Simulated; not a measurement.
# BeH2O2 (model structure): what the settings do to the optical spectrum

Aim: to see which settings the spectrum of BeH2O2 (model structure) depends on, and what each costs. The cell was made here by substitution or stacking, whether or not such a phase is known.

Program: an electronic-structure code. Level of theory: DFT, PBE, plane-wave PAW, default files, scalar-relativistic, independent-particle optical response without local fields. Results are calculated unless marked as measured.

## 1. Starting point

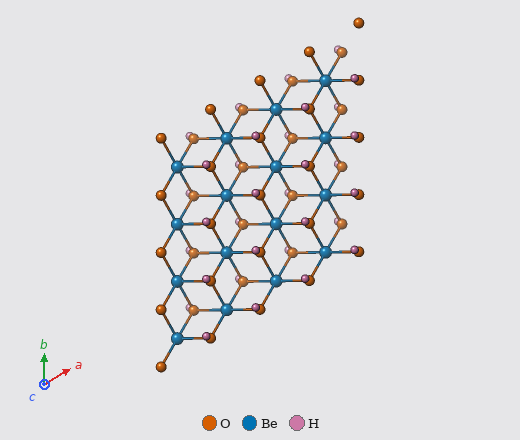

The starting structure, seen from above (oxygen orange, beryllium blue, hydrogen pink). 4×4×1 cells are drawn. Bonds to atoms that aren't drawn are left out. Some periodic images of atoms are drawn too.

The cell holds 5 atoms: 2 O, 1 Be and 2 H. Its edges and angles: a = 2.796 Å, b = 2.796 Å, c = 30.782 Å, α = 90.0°, β = 90.0°, γ = 59.8°. All Mg replaced by Be in a single layer of MgH2O2. Vacuum lies along c. The height across the vacuum is the one that the program set for its solve, not the one typed.

## 2. Relaxation

Spectra hang on bond lengths, so the cell is first brought to its minimum.

This step: DFT, PBE, plane-wave PAW, default files, scalar-relativistic, relaxation.

input.yaml reads:

```yaml
crystal:
  lattice:
    - [2.79624638, 0.0, 0.0]
    - [1.40738726, 2.4162481, 0.0]
    - [0.0, 0.0, 19.97103023]
  atoms:
    - { symbol: O, position: [0.0, 0.0, 0.54618657] }
    - { symbol: O, position: [0.65815421, 0.65815421, 0.45381343] }
    - { symbol: Be, position: [0.32734111, 0.33081311, 0.5] }
    - { symbol: H, position: [0.91421383, 0.07616783, 0.58740036] }
    - { symbol: H, position: [0.58198638, 0.74394038, 0.41259964] }
  periodic: [true, true, false]
kpoints:
  mp_grid: { grid: [11, 11, 1] }
scf:
  occupations: { method: fermi_dirac, width: 0.05 }
hamiltonian:
  xc: pbe
  pseudopotentials: { kind: paw }
output:
  forces: true
  stress: true
relax:
  f_tol: 0.02
  max_steps: 50
  cell: {}
```

Command:

```
$ dft run input.yaml --threads 4 --pin off --max-ram 8192MiB --backend cpu --events-out ev --progress --plain --runs-dir out
```

Numbers of over 12 decimals in the logs are rounded to 6 here.

Log:

```text
[...]
cell:  # Å, volume = 203.9270 Å³
    - [2.765864, -0.00521597, 0]
    - [1.387588, 2.392620, 0]
    - [0, 0, 30.781901]
  atoms:
    - { symbol: O, position: [-0.036974, 0.028442, 0.354250] }
    - { symbol: O, position: [0.629713, 0.695128, 0.294541] }
    - { symbol: Be, position: [0.296486, 0.361668, 0.324396] }
    - { symbol: H, position: [0.962869, 0.028552, 0.385549] }
    - { symbol: H, position: [0.629602, 0.695286, 0.263243] }
[key lines of the parts left out:]
SCF converged after 5 iterations
Free energy (F): -1261.616118 eV
Fermi energy:    -2.270332 eV
P = ½ c Tr σ = -0.0173 N/m
```

Wall time 16 s (4 threads of Intel Xeon Platinum 8488C (Sapphire Rapids), shared host); peak memory 0.6 GiB; 57 s of CPU time.

With the open boundary the program solves in a cell lengthened to 30.8 Å along the normal; volumes below are of that cell.

Step by step:

```csv
step,energy less that of the first step (eV),largest force component (eV/Å),volume (Å³)
1,0.0000,7.9490,207.98
2,-0.7921,1.3066,202.88
3,-0.8227,0.1632,204.83
4,-0.8311,0.3048,204.15
5,-0.8456,0.0165,203.84
6,-0.8456,0.0097,204.00
7,-0.8454,0.0475,204.20
8,-0.8455,0.0004,204.22
9*,-0.8420,0.0010,204.22
10,-0.8424,0.0017,203.93
11*,-0.8421,0.0016,203.93
```

Relaxation steps marked * repeat the geometry before them on a plane-wave basis chosen anew for their cell, so energy and pressure can jump there.

The run keeps the 2 symmetry operations that it works with, so distortions that break them were not tested.

```
cell as run  before  after  change
      a (Å)   2.796  2.766  -1.1 %
      b (Å)   2.796  2.766  -1.1 %
      γ (°)   59.78  60.00  +0.4 %
```

The atoms that moved most (Å, along periodic axes as changes of fractional coordinates times the final cell, across vacuum about the mean position):

```
atom      dx      dy      dz  length
  H5   0.064  -0.117  -0.137   0.191
  H4   0.069  -0.114   0.137   0.191
  O2  -0.027   0.089   0.003   0.093
  O1  -0.063   0.068  -0.003   0.093
 Be3  -0.043   0.074   0.000   0.085
```

The relaxation ends with a largest force component of 0.0016 eV/Å.

## 3. Spectrum

With the density converged, the vertical transitions are summed over the zone.

This step: DFT, PBE, plane-wave PAW, default files, scalar-relativistic, independent-particle optical response without local fields.

input.yaml reads:

```yaml
crystal:
  lattice:
    - [2.7658638927, -0.005215965, 0.0]
    - [1.387588221, 2.3926197375, 0.0]
    - [0.0, 0.0, 18.76]
  atoms:
    - { symbol: O, position: [-0.0369737388, 0.028441555, 0.5489856516] }
    - { symbol: O, position: [0.629712657, 0.6951279508, 0.4510143484] }
    - { symbol: Be, position: [0.2964858057, 0.3616684063, 0.5] }
    - { symbol: H, position: [0.9628686688, 0.0285520747, 0.6003413084] }
    - { symbol: H, position: [0.6296021373, 0.6952855432, 0.3996586916] }
kpoints:
  mp_grid: { grid: [11, 11, 1] }
scf:
  occupations: { method: fixed }
hamiltonian:
  xc: pbe
  pseudopotentials: { kind: paw }
output:
  optics:
    e_range: [0, 12]
    de: 0.05
    sigma: 0.1
    nscf_kmesh: { grid: [16, 16, 1] }
    bands: { spectra_wanted_up_to: 12 }
```

Log:

```text
[...]
Crystal: 5 atoms, lattice volume = 124.283 Å³
Basis set: ecut = 420 eV, 2439 PW (Γ)
Bands: 13, of which v1, the nominal top of the filled ones, is band 8 counted from 1 (7 counted from 0)
[...]
k-points: 36 of 121 (time reversal used)
[...]
SCF 1 converged in 9 iterations: F = -1261.616211 eV  dr2 = 1.11e-13
[...]
SCF converged after 9 iterations
Free energy (F): -1261.616211 eV
[...]
Fermi energy:    -1.752514 eV
[...]
(head of the table of spectra)
# eps_inf(xx yy zz) = 1.518238 1.518234 1.616315
# eps_inf_bands = all
# eps_inf_summed_bands(xx yy zz) = 1.457648 1.457644 1.561823
# eps_inf_completed(xx yy zz) = 1.518238 1.518234 1.616315
# k_sum = mesh_cells
# eps2_relative_error = 0.0015
# eps_inf_relative_error = 0.0059
# f_sum_n_eff(xx yy zz) = 7.044082 7.044599 8.501041 of n_electrons = 16.000000
# f_sum_n_eff_momentum_only(xx yy zz) = 7.628433 7.629306 9.191877
# n_bands = 28
# n_bands_set_by = photon_energy
# valid_up_to_ev = 16.382333
# evaluated_top_ev = 42.650000
# all_electron_strengths = true
# band_completion = completed
# lanczos_steps = 9
# wanted_up_to_ev = 12.000000
# change_inside_cells = 0.0006 (estimated)
```

The job ended after 10 s (4 threads; peak memory 0.84 GiB; 38 s of CPU time).

Numbers from this step:

```
static polarisability along x                         : 0.7737 Å
onset (0.5 % absorbance, or the direct gap if higher) : 2.526 eV
strongest absorbance peak                             : 11.35 eV
peak absorbance                                       : 6.855 %
least direct gap on the mesh                          : 2.526 eV
bands summed                                          : 28
spectra valid up to                                   : 16.38 eV
program's estimate of the k-sum error in Im epsilon   : 0.15 %
electrons in the f-sum                                : 7.044
```

The absorbance of the free sheet, E ∥ x or y by photon energy; read off at these points:

| photon energy (eV) | absorbance of the free sheet, E ∥ x or y (%) |
| --- | --- |
| 2.0 | 0 |
| 3.0 | 0.535 |
| 4.0 | 0.491 |
| 5.0 | 0.407 |
| 6.0 | 0.771 |
| 7.0 | 0.703 |
| 8.0 | 1.17 |
| 9.0 | 1.70 |
| 10.0 | 4.05 |
| 11.0 | 4.49 |
| 11.4 | 6.74 |
| 12.0 | 6.74 |

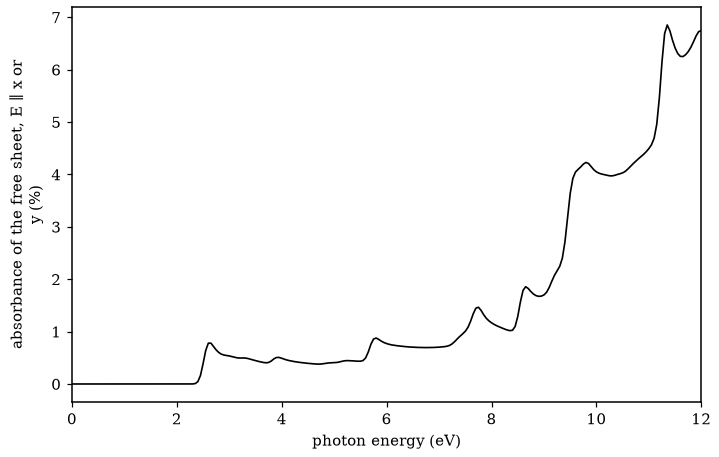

Absorbance of the free sheet, E ∥ x or y, plotted against photon energy.

The absorbance of the free sheet, E ∥ x or y has its highest peak at 11.3 eV. 

## 4. Line width, 0.2 eV

Only the lines' width or shape changes, not the transitions.

Edit input.yaml of step 3 so:

```diff
@@ -22,3 +22,3 @@
     de: 0.05
-    sigma: 0.1
+    sigma: 0.2
     nscf_kmesh: { grid: [16, 16, 1] }
```

Log:

```text
[...]
Crystal: 5 atoms, lattice volume = 124.283 Å³
Basis set: ecut = 420 eV, 2439 PW (Γ)
Bands: 13, of which v1, the nominal top of the filled ones, is band 8 counted from 1 (7 counted from 0)
[...]
k-points: 36 of 121 (time reversal used)
[...]
SCF 1 converged in 9 iterations: F = -1261.616211 eV  dr2 = 1.11e-13
[...]
SCF converged after 9 iterations
Free energy (F): -1261.616211 eV
[...]
Fermi energy:    -1.752514 eV
[...]
(head of the table of spectra)
# eps_inf(xx yy zz) = 1.518944 1.518929 1.616705
# eps_inf_bands = all
# eps_inf_summed_bands(xx yy zz) = 1.461110 1.461093 1.565135
# eps_inf_completed(xx yy zz) = 1.518944 1.518929 1.616705
# k_sum = mesh_cells
# eps2_relative_error = 0.0007
# eps_inf_relative_error = 0.0056
# f_sum_n_eff(xx yy zz) = 7.186402 7.186479 8.637193 of n_electrons = 16.000000
# f_sum_n_eff_momentum_only(xx yy zz) = 7.745919 7.745781 9.297138
# n_bands = 29
# n_bands_set_by = photon_energy
# valid_up_to_ev = 16.746374
# evaluated_top_ev = 45.450000
# all_electron_strengths = true
# band_completion = completed
# lanczos_steps = 9
# wanted_up_to_ev = 12.000000
# change_inside_cells = 0.0006 (estimated)
```

It took 9.6 s on 4 threads; peak memory 0.8 GiB.

Read-outs, printed or worked out from the files:

| Property | Result |
| --- | --- |
| static polarisability along x | 0.7747 Å |
| onset (0.5 % absorbance, or the direct gap if higher) | 2.559 eV |
| bands summed | 29 |
| spectra valid up to | 16.75 eV |
| program's estimate of the k-sum error in Im epsilon | 0.07 % |
| electrons in the f-sum | 7.186 |

The runs together. Table of absorbance of the free sheet by photon energy; read off at these points:

```
photon energy (eV)  base run (%)  line width, 0.2 eV (%)
               2.0             0                  9.6e-5
               3.0         0.535                   0.540
               4.0         0.491                   0.475
               5.0         0.407                   0.410
               6.0         0.771                   0.781
               7.0         0.703                   0.708
               8.0          1.17                    1.19
               9.0          1.70                    1.77
              10.0          4.05                    4.07
              11.0          4.49                    4.61
              11.4          6.74                    6.46
              12.0          6.74                    6.71
```

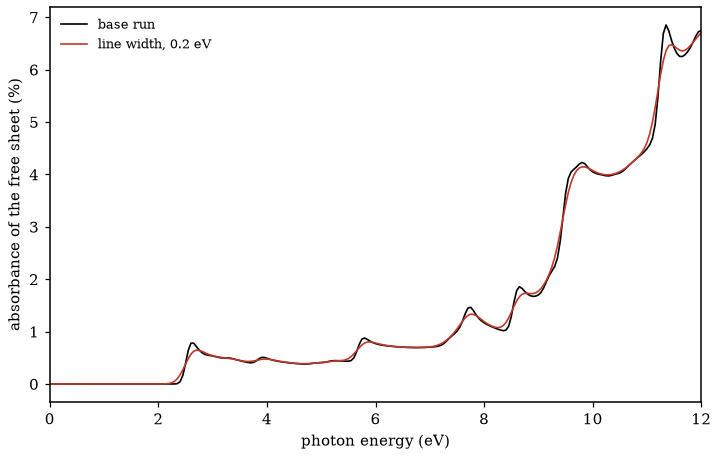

Absorbance of the free sheet, plotted against photon energy.

The static polarisability hardly moves (0.7737 to 0.7747 Å), the least direct gap stays at 2.53 eV and the onset goes from 2.53 to 2.56 eV, at about the same cost.

## 5. Sum at the mesh points, 15×15×1

Without k·p interpolation the sum runs over the mesh points alone, as most programs do it; it is cheaper and noisier.

Edit input.yaml of step 4 so:

```diff
@@ -22,4 +22,5 @@
     de: 0.05
-    sigma: 0.2
-    nscf_kmesh: { grid: [16, 16, 1] }
+    sigma: 0.1
+    nscf_kmesh: { grid: [15, 15, 1] }
+    kdotp_interpolation: "off"
     bands: { spectra_wanted_up_to: 12 }
```

Log:

```text
[...]
Crystal: 5 atoms, lattice volume = 124.283 Å³
Basis set: ecut = 420 eV, 2439 PW (Γ)
Bands: 13, of which v1, the nominal top of the filled ones, is band 8 counted from 1 (7 counted from 0)
[...]
k-points: 36 of 121 (time reversal used)
[...]
SCF 1 converged in 9 iterations: F = -1261.616211 eV  dr2 = 1.11e-13
[...]
SCF converged after 9 iterations
Free energy (F): -1261.616211 eV
[...]
Fermi energy:    -1.752514 eV
[...]
(head of the table of spectra)
# eps_inf(xx yy zz) = 1.518614 1.518599 1.616610
# eps_inf_bands = all
# eps_inf_summed_bands(xx yy zz) = 1.457837 1.457840 1.562034
# eps_inf_completed(xx yy zz) = 1.518614 1.518599 1.616610
# k_sum = mesh_points (output.optics.kdotp_interpolation: off)
# eps_inf_relative_error = 0.0022
# f_sum_n_eff(xx yy zz) = 7.055627 7.056227 8.508674 of n_electrons = 16.000000
# f_sum_n_eff_momentum_only(xx yy zz) = 7.639107 7.639978 9.199233
# n_bands = 28
# n_bands_set_by = photon_energy
# valid_up_to_ev = 16.488711
# evaluated_top_ev = 42.400000
# all_electron_strengths = true
# band_completion = completed
# lanczos_steps = 9
# wanted_up_to_ev = 12.000000
```

The job ended after 5.9 s (4 threads; peak memory 0.61 GiB; 22 s of CPU time).

This step gave:

```
static polarisability along x : 0.7742 Å
bands summed                  : 28
spectra valid up to           : 16.49 eV
electrons in the f-sum        : 7.056
```

The sum runs over mesh points 0.17 Å⁻¹ apart with no interpolation, so peaks are partly noise of the mesh and static values carry its error.

The absorbance of the free sheet has structure finer than the step of the table below, so its rows give means over 0.5 eV, whole bins alone (the curve runs from 0 to 12 eV). Peaks (eV: height): base run 11.35: 6.85; sum at the mesh points, 15×15×1 6.00: 1.47, 9.45: 4.04, 9.95: 6.77, 10.65: 6.17, 11.05: 5.93, 11.30: 8.09, 11.85: 9.24.

The runs together. Table of absorbance of the free sheet by photon energy; means over each step:

```csv
photon energy (eV),base run (%),"sum at the mesh points, 15×15×1 (%)"
2.0,0,0
2.5,0.384,0.342
3.0,0.540,0.528
3.5,0.449,0.516
4.0,0.465,0.536
4.5,0.397,0.221
5.0,0.412,0.611
5.5,0.516,0.321
6.0,0.787,0.958
6.5,0.705,0.617
7.0,0.710,0.730
7.5,1.07,1.04
8.0,1.20,1.17
8.5,1.39,1.49
9.0,1.80,1.61
9.5,3.36,3.14
10.0,4.08,4.41
10.5,4.06,4.13
11.0,4.68,4.88
11.5,6.46,5.13
```

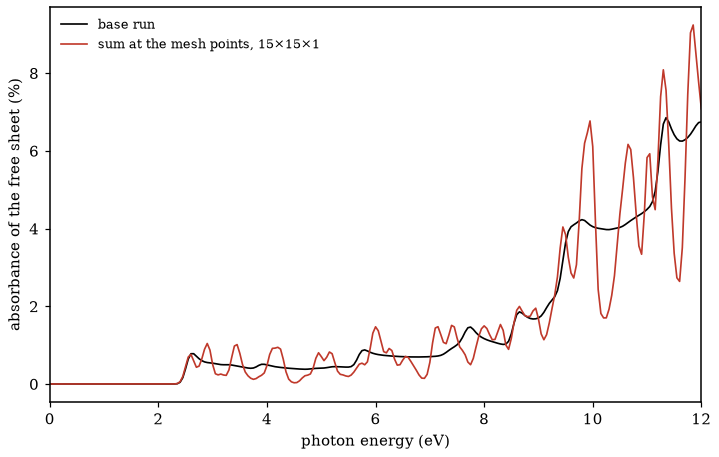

Absorbance of the free sheet against photon energy.

The static polarisability stays at 0.774 Å and the least direct gap stays at 2.53 eV, in 57 % of the base run's time.

## 6. The ladder

Times are for 4 threads of Intel Xeon Platinum 8488C (Sapphire Rapids), shared host. The runs compared:

| no. | run | static polarisability along x (Å) | least direct gap on the mesh (eV) | time | memory (GiB) |
| --- | --- | --- | --- | --- | --- |
| 1 | spectrum | 0.7737 | 2.526 | 10 s | 0.84 |
| 2 | line width, 0.2 eV | 0.7747 | 2.526 | 9.6 s | 0.80 |
| 3 | sum at the mesh points, 15×15×1 (k not converged) | 0.7742 | 2.526 | 5.9 s | 0.61 |

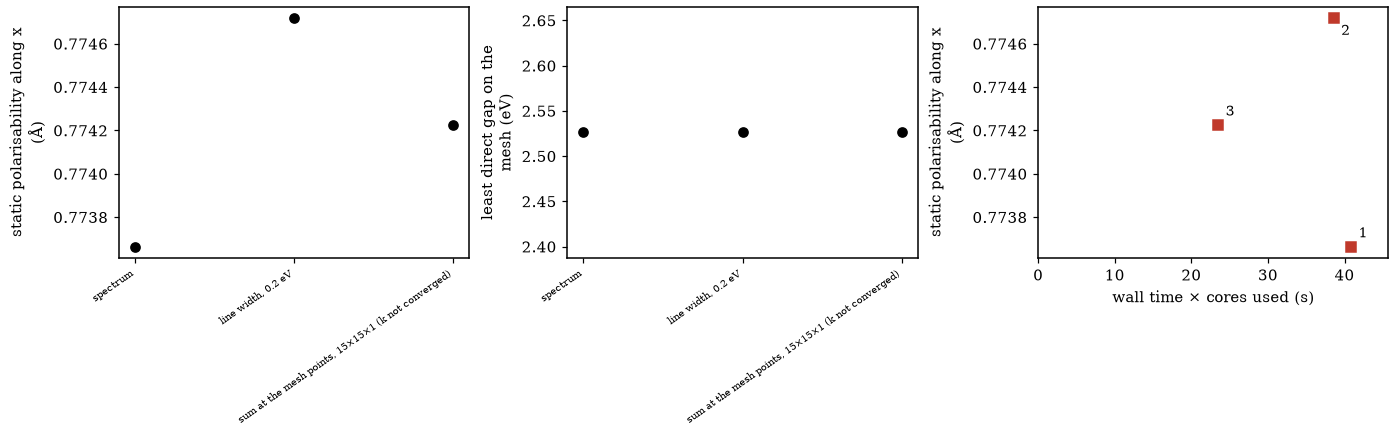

The series as plots; the last panel sets the first result against cost, with the runs numbered as in the table.

## 7. Summary of results

| Item | Value |
| --- | --- |
| static polarisability along x | 0.774 Å |
| onset (0.5 % absorbance, or the direct gap if higher) | 2.53 eV |
| strongest absorbance peak | 11.4 eV |
| peak absorbance | 6.85 % |

The static polarisability changes by under 1 % in “line width, 0.2 eV” and “sum at the mesh points, 15×15×1”. In the base run the highest peak of the absorbance is 6.9 % of normally incident light, at 11.35 eV (E ∥ x, up to 12 eV). Excitons and phonon-assisted transitions are missing, and so are local fields; PBE gaps are as a rule too small, which pulls the onset down and the polarisability up. In the base run ε includes the program's bounded estimate of what the bands above those summed add. In the base run the cell is 18.8 Å high, and the in-plane polarisability is (ε − 1) times that height over 4π; a run in another cell uses its own height.

[Logs are printed without paths, hosts, clocks, repeated set-up lines and the standing remarks that a program may print on its own settings, such as how far it seeks lower states.]

[Hosts, paths, dates, database ids (printed as entryN), source tags and the programs' standing remarks are cut or masked in the printed files.]
